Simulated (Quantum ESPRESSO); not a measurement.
**Run report: LiMg, fields calculation**

- system: LiMg (P1, 4 atoms in the cell)
- method: Kohn-Sham DFT of a periodic cell, PBEsol with D3(BJ), SSSP 1.3 efficiency PBE, no spin polarisation (Quantum ESPRESSO 7.5)

The structure derives from a Materials Project entry.

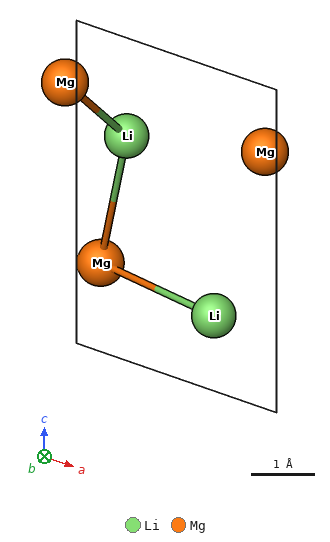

Figure 1. The structure as given in the input (ball-and-stick view of the cell of the calculation, set on other vectors, along the b axis). An atom can appear more than once, as a periodic image.

Key numbers:

| quantity | value |
| --- | --- |
| outcome | converged |
| space group (tolerance 0.01 Å) | P1 (1) |
| electrons treated | 10 |
| free energy | −1283.1769 eV |
| Fermi energy | 2.493 eV |
| gap on the k-point mesh | none (metallic) |
| pressure | −0.49 GPa |
| largest force (length of the vector) | 0.775 eV/Å |
| hardware | 1 thread of Intel Xeon (Granite Rapids), 16 GiB of memory available, shared host |
| wall time | 2.1 min |
| peak memory | 0.26 GiB |

Further notes kept with the run: potentials made for another functional. Notes on the run: eigenvalues not converged. Points of doubt noted for this run: potentials made for another functional.

The input:
```
&CONTROL
  calculation = 'scf'
  prefix = 'pwscf'
  outdir = './tmp'
  pseudo_dir = './pseudo'
  tprnfor = .true.
  tstress = .true.
  disk_io = 'low'
/
&SYSTEM
  ibrav = 0
  nat = 4
  ntyp = 2
  ecutwfc = 55
  ecutrho = 440
  nbnd = 10
  input_dft = 'pbesol'
  occupations = 'smearing'
  smearing = 'mv'
  degauss = 0.00999582
  vdw_corr = 'grimme-d3'
  dftd3_version = 4
/
&ELECTRONS
  conv_thr = 8d-10
  electron_maxstep = 120
  mixing_beta = 0.5
/
ATOMIC_SPECIES
Li     6.9400 li_pbe_v1.4.uspp.F.UPF
Mg    24.3050 Mg.pbe-n-kjpaw_psl.0.3.0.UPF
CELL_PARAMETERS angstrom
   5.4393948300   -1.6876968800    0.0000000000
   5.4393948300    1.6876968800    0.0000000000
  -2.1929543100    0.0000000000    4.3812798500
ATOMIC_POSITIONS crystal
Li     0.4456450200    0.2504847000    0.6169603200
Li     0.5464848400    0.6865146900    0.3440578700
Mg     0.1546015300    0.1205819500    0.8669448900
Mg     0.8532686200    0.9424186600    0.1720369200
K_POINTS automatic
8 8 6 0 0 0
```

File pp_density.in:
```
&INPUTPP
  prefix = 'pwscf'
  outdir = './tmp'
  filplot = 'density.dat'
  plot_num = 0
/
&PLOT
  nfile = 1
  filepp(1) = 'density.dat'
  iflag = 3
  output_format = 6
  fileout = 'density.cube'
/
```

File pp_potential.in:
```
&INPUTPP
  prefix = 'pwscf'
  outdir = './tmp'
  filplot = 'potential.dat'
  plot_num = 11
/
&PLOT
  nfile = 1
  filepp(1) = 'potential.dat'
  iflag = 3
  output_format = 6
  fileout = 'potential.cube'
/
```

File pp_potential_ks.in:
```
&INPUTPP
  prefix = 'pwscf'
  outdir = './tmp'
  filplot = 'potential_ks.dat'
  plot_num = 1
/
&PLOT
  nfile = 1
  filepp(1) = 'potential_ks.dat'
  iflag = 3
  output_format = 6
  fileout = 'potential_ks.cube'
/
```

Command:
```bash
OMP_NUM_THREADS=1 pw.x -in pw.in > pw.out
OMP_NUM_THREADS=1 pp.x -in pp_density.in > pp_density.out
OMP_NUM_THREADS=1 pp.x -in pp_potential.in > pp_potential.out
OMP_NUM_THREADS=1 pp.x -in pp_potential_ks.in > pp_potential_ks.out
```

The program's output:
```
This program is part of the open-source Quantum ESPRESSO suite
     for quantum simulation of materials; please cite
         "P. Giannozzi et al., J. Phys.:Condens. Matter 21 395502 (2009);
         "P. Giannozzi et al., J. Phys.:Condens. Matter 29 465901 (2017);
         "P. Giannozzi et al., J. Chem. Phys. 152 154105 (2020);
          URL
     in publications or presentations arising from this work. More details at

     file Mg.pbe-n-kjpaw_psl.0.3.0.UPF: wavefunction(s)  3S renormalized

     IMPORTANT: XC functional enforced from input :
     Exchange-correlation= PBESOL
                           (   1   4  10   8   0   0   0)
     Any further DFT definition will be discarded
     Please, verify this is what you really want

     G-vector sticks info
     --------------------
     sticks:   dense  smooth     PW     G-vecs:    dense   smooth      PW
     Sum        2289    1147    371                84551    29883    5403

     Using Slab Decomposition

     bravais-lattice index     =            0
     lattice parameter (alat)  =      10.7624  a.u.
     unit-cell volume          =     542.8410 (a.u.)^3
     number of atoms/cell      =            4
     number of atomic types    =            2
     number of electrons       =        10.00
     number of Kohn-Sham states=           10
     kinetic-energy cutoff     =      55.0000  Ry
     charge density cutoff     =     440.0000  Ry
     scf convergence threshold =      8.0E-10
     mixing beta               =       0.5000
     number of iterations used =            8  plain     mixing
     Exchange-correlation= PBESOL
                           (   1   4  10   8   0   0   0)

     celldm(1)=  10.762374  celldm(2)=   0.000000  celldm(3)=   0.000000
     celldm(4)=   0.000000  celldm(5)=   0.000000  celldm(6)=   0.000000

     crystal axes: (cart. coord. in units of alat)
               a(1) = (   0.955084  -0.296337   0.000000 )
               a(2) = (   0.955084   0.296337   0.000000 )
               a(3) = (  -0.385053   0.000000   0.769293 )

     reciprocal axes: (cart. coord. in units 2 pi/alat)
               b(1) = (  0.523514 -1.687271  0.262034 )
               b(2) = (  0.523514  1.687271  0.262034 )
               b(3) = ( -0.000000  0.000000  1.299895 )

     PseudoPot. # 1 for Li read from file:
     li_pbe_v1.4.uspp.F.UPF
     Pseudo is Ultrasoft, Zval =  3.0
     Generated by new atomic code, or converted to UPF format
     Using radial grid of  751 points,  5 beta functions with:
                l(1) =   0
                l(2) =   0
                l(3) =   0
                l(4) =   1
                l(5) =   1
     Q(r) pseudized with 10 coefficients,  rinner =    1.150   1.150   1.150

     PseudoPot. # 2 for Mg read from file:
     Mg.pbe-n-kjpaw_psl.0.3.0.UPF
     Pseudo is Projector augmented-wave + core cor, Zval =  2.0
     Generated using "atomic" code by A. Dal Corso  v.5.0.99 svn rev. 10869
     Shape of augmentation charge: PSQ
     Using radial grid of 1129 points,  4 beta functions with:
                l(1) =   0
                l(2) =   0
                l(3) =   1
                l(4) =   1
     Q(r) pseudized with 0 coefficients

     atomic species   valence    mass     pseudopotential
     Li                3.00     6.94000     Li( 1.00)
     Mg                2.00    24.30500     Mg( 1.00)

     No symmetry found

   Cartesian axes

     site n.     atom                  positions (alat units)
         1        Li     tau(   1) = (   0.4272997  -0.0578331   0.4746233  )
         2        Li     tau(   2) = (   1.0451371   0.0414960   0.2646813  )
         3        Mg     tau(   3) = (  -0.0709964  -0.0100812   0.6669346  )
         4        Mg     tau(   4) = (   1.6487881   0.0264184   0.1323468  )

     --------------------------------------------
     DFT-D3 Dispersion Correction (3-body terms):
     --------------------------------------------
       Reference C6 values for interpolation:

         atom   Coordination number   C6
         Li         0.000          2326.89
         Li         0.987           170.64
         Mg         0.000          1366.75
         Mg         0.963           902.54
         Mg         1.950           351.12

       Values used:

         atom   Coordination number  R0_AB[au]  C6      C8
         Li         7.410            3.303    170.64  12899.87
         Li         7.856            3.303    170.64  12899.87
         Mg         8.741            3.292    351.12  31436.69
         Mg         8.553            3.292    351.12  31436.69

         Molecular C6 ( Ry / a.u.^6 ) =      4019.54

     number of k points=   196  Marzari-Vanderbilt smearing, width (Ry)=  0.0100

     Number of k-points >= 100: set verbosity='high' to print them.

     Dense  grid:    84551 G-vectors     FFT dimensions: (  72,  72,  64)

     Smooth grid:    29883 G-vectors     FFT dimensions: (  54,  54,  45)

     Initial potential from superposition of free atoms

     starting charge       9.0967, renormalised to      10.0000
     Starting wfcs are   18 randomized atomic wfcs

     Self-consistent Calculation

     iteration #  1     ecut=    55.00 Ry     beta= 0.50
     Davidson diagonalization with overlap
     ethr =  1.00E-02,  avg # of iterations =  3.5

     total energy              =     -94.31395105 Ry
     estimated scf accuracy    <       0.11942837 Ry

     iteration #  2     ecut=    55.00 Ry     beta= 0.50
     Davidson diagonalization with overlap
     ethr =  1.19E-03,  avg # of iterations =  1.4

     total energy              =     -94.30671885 Ry
     estimated scf accuracy    <       0.02340628 Ry

     iteration #  3     ecut=    55.00 Ry     beta= 0.50
     Davidson diagonalization with overlap
     ethr =  2.34E-04,  avg # of iterations =  2.8

     total energy              =     -94.31085272 Ry
     estimated scf accuracy    <       0.00012847 Ry

     iteration #  4     ecut=    55.00 Ry     beta= 0.50
     Davidson diagonalization with overlap
     c_bands:  1 eigenvalues not converged
     c_bands:  1 eigenvalues not converged
     c_bands:  1 eigenvalues not converged
     c_bands:  1 eigenvalues not converged
     c_bands:  1 eigenvalues not converged
     c_bands:  1 eigenvalues not converged
     c_bands:  1 eigenvalues not converged
     c_bands:  1 eigenvalues not converged
     c_bands:  1 eigenvalues not converged
     c_bands:  1 eigenvalues not converged
     c_bands:  1 eigenvalues not converged
     c_bands:  1 eigenvalues not converged
     c_bands:  1 eigenvalues not converged
     c_bands:  1 eigenvalues not converged
     c_bands:  1 eigenvalues not converged
     c_bands:  2 eigenvalues not converged
     c_bands:  1 eigenvalues not converged
     c_bands:  1 eigenvalues not converged
     c_bands:  1 eigenvalues not converged
     c_bands:  1 eigenvalues not converged
     c_bands:  1 eigenvalues not converged
     c_bands:  1 eigenvalues not converged
     c_bands:  1 eigenvalues not converged
     c_bands:  1 eigenvalues not converged
     c_bands:  1 eigenvalues not converged
     c_bands:  1 eigenvalues not converged
     c_bands:  1 eigenvalues not converged
     c_bands:  1 eigenvalues not converged
     c_bands:  1 eigenvalues not converged
     c_bands:  1 eigenvalues not converged
     c_bands:  1 eigenvalues not converged
     c_bands:  1 eigenvalues not converged
     c_bands:  1 eigenvalues not converged
     c_bands:  1 eigenvalues not converged
     c_bands:  2 eigenvalues not converged
     c_bands:  1 eigenvalues not converged
     ethr =  1.28E-06,  avg # of iterations = 15.5

     total energy              =     -94.31173923 Ry
     estimated scf accuracy    <       0.00008371 Ry

     iteration #  5     ecut=    55.00 Ry     beta= 0.50
     Davidson diagonalization with overlap
     c_bands:  1 eigenvalues not converged
     ethr =  8.37E-07,  avg # of iterations =  2.7

     total energy              =     -94.31174842 Ry
     estimated scf accuracy    <       0.00000612 Ry

     iteration #  6     ecut=    55.00 Ry     beta= 0.50
     Davidson diagonalization with overlap
     ethr =  6.12E-08,  avg # of iterations =  8.2

     total energy              =     -94.31176336 Ry
     estimated scf accuracy    <       0.00000066 Ry

     iteration #  7     ecut=    55.00 Ry     beta= 0.50
     Davidson diagonalization with overlap
     ethr =  6.57E-09,  avg # of iterations =  6.1

     total energy              =     -94.31176415 Ry
     estimated scf accuracy    <       0.00000016 Ry

     iteration #  8     ecut=    55.00 Ry     beta= 0.50
     Davidson diagonalization with overlap
     ethr =  1.58E-09,  avg # of iterations =  3.8

     total energy              =     -94.31176423 Ry
     estimated scf accuracy    <          2.4E-09 Ry

     iteration #  9     ecut=    55.00 Ry     beta= 0.50
     Davidson diagonalization with overlap
     c_bands:  3 eigenvalues not converged
     c_bands:  1 eigenvalues not converged
     c_bands:  2 eigenvalues not converged
     c_bands:  4 eigenvalues not converged
     c_bands:  2 eigenvalues not converged
     c_bands:  4 eigenvalues not converged
     c_bands:  4 eigenvalues not converged
     c_bands:  3 eigenvalues not converged
     c_bands:  5 eigenvalues not converged
     c_bands:  4 eigenvalues not converged
     c_bands:  4 eigenvalues not converged
     c_bands:  2 eigenvalues not converged
     c_bands:  2 eigenvalues not converged
     c_bands:  3 eigenvalues not converged
     c_bands:  1 eigenvalues not converged
     c_bands:  1 eigenvalues not converged
     c_bands:  3 eigenvalues not converged
     c_bands:  4 eigenvalues not converged
     c_bands:  2 eigenvalues not converged
     c_bands:  4 eigenvalues not converged
     ethr =  2.39E-11,  avg # of iterations = 13.9

     End of self-consistent calculation

     Number of k-points >= 100: set verbosity='high' to print the bands.

     the Fermi energy is     2.4931 ev

!    total energy              =     -94.31176427 Ry
     estimated scf accuracy    <          5.0E-10 Ry
     smearing contrib. (-TS)   =       0.00023221 Ry
     internal energy E=F+TS    =     -94.31199648 Ry

     The total energy is F=E-TS. E is the sum of the following terms:
     one-electron contribution =     -17.52124873 Ry
     hartree contribution      =       8.06594815 Ry
     xc contribution           =      -9.76251552 Ry
     ewald contribution        =     -14.13636526 Ry
     DFT-D3 Dispersion         =      -0.05958743 Ry
     one-center paw contrib.   =     -60.89822769 Ry

     convergence has been achieved in   9 iterations

     Forces acting on atoms (cartesian axes, Ry/au):

     atom    1 type  1   force =     0.01357046    0.02585956    0.00753866
     atom    2 type  1   force =     0.00694609   -0.02474241    0.00211994
     atom    3 type  2   force =    -0.01506760    0.01488611   -0.00351126
     atom    4 type  2   force =    -0.00544895   -0.01600326   -0.00614733

     Total force =     0.048571     Total SCF correction =     0.000005

     Computing stress (Cartesian axis) and pressure

          total   stress  (Ry/bohr**3)                   (kbar)     P=       -4.86
   0.00002061  -0.00005731   0.00003207            3.03       -8.43        4.72
  -0.00005731  -0.00009100  -0.00000077           -8.43      -13.39       -0.11
   0.00003207  -0.00000077  -0.00002875            4.72       -0.11       -4.23

=------------------------------------------------------------------------------=
   JOB DONE.
=------------------------------------------------------------------------------=
```

File pp_density.out:
```
This program is part of the open-source Quantum ESPRESSO suite
     for quantum simulation of materials; please cite
         "P. Giannozzi et al., J. Phys.:Condens. Matter 21 395502 (2009);
         "P. Giannozzi et al., J. Phys.:Condens. Matter 29 465901 (2017);
         "P. Giannozzi et al., J. Chem. Phys. 152 154105 (2020);
          URL
     in publications or presentations arising from this work. More details at

     ./tmp/pwscf.save/
     file Mg.pbe-n-kjpaw_psl.0.3.0.UPF: wavefunction(s)  3S renormalized

     IMPORTANT: XC functional enforced from input :
     Exchange-correlation= PBESOL
                           (   1   4  10   8   0   0   0)
     Any further DFT definition will be discarded
     Please, verify this is what you really want

     G-vector sticks info
     --------------------
     sticks:   dense  smooth     PW     G-vecs:    dense   smooth      PW
     Sum        2289    1147    371                84551    29883    5403

     Using Slab Decomposition

     Calling punch_plot, plot_num =   0
     Writing data to file  density.dat
     Reading data from file  density.dat

     Writing data to be plotted to file density.cube
     Plot Type: 3D                     Output format: Gaussian cube

=------------------------------------------------------------------------------=
   JOB DONE.
=------------------------------------------------------------------------------=
```

File pp_potential.out:
```
This program is part of the open-source Quantum ESPRESSO suite
     for quantum simulation of materials; please cite
         "P. Giannozzi et al., J. Phys.:Condens. Matter 21 395502 (2009);
         "P. Giannozzi et al., J. Phys.:Condens. Matter 29 465901 (2017);
         "P. Giannozzi et al., J. Chem. Phys. 152 154105 (2020);
          URL
     in publications or presentations arising from this work. More details at

     ./tmp/pwscf.save/
     file Mg.pbe-n-kjpaw_psl.0.3.0.UPF: wavefunction(s)  3S renormalized

     IMPORTANT: XC functional enforced from input :
     Exchange-correlation= PBESOL
                           (   1   4  10   8   0   0   0)
     Any further DFT definition will be discarded
     Please, verify this is what you really want

     G-vector sticks info
     --------------------
     sticks:   dense  smooth     PW     G-vecs:    dense   smooth      PW
     Sum        2289    1147    371                84551    29883    5403

     Using Slab Decomposition

     Calling punch_plot, plot_num =  11
     Writing data to file  potential.dat
     Reading data from file  potential.dat

     Writing data to be plotted to file potential.cube
     Plot Type: 3D                     Output format: Gaussian cube

=------------------------------------------------------------------------------=
   JOB DONE.
=------------------------------------------------------------------------------=
```

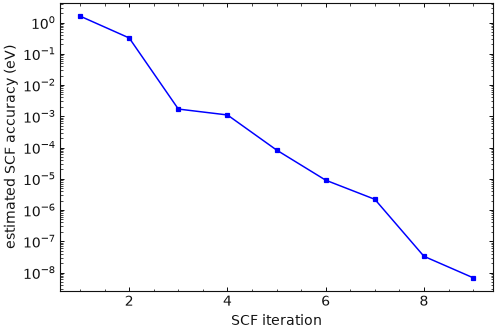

Figure 2. Convergence of the self-consistent field: estimated SCF accuracy against the iteration. The field takes 9 iterations in all.

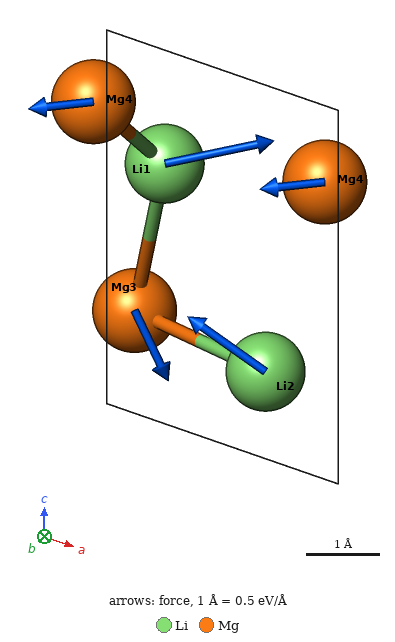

Figure 3. Forces on the atoms as blue arrows (ball-and-stick view of the cell of the calculation, set on other vectors, along the b axis; atoms are numbered from 1 in the order of the input). The largest act on Li1 (0.78 eV/Å); Li2 (0.66 eV/Å); Mg3 (0.55 eV/Å); Mg4 (0.46 eV/Å). The geometry is not a stationary point of this energy.
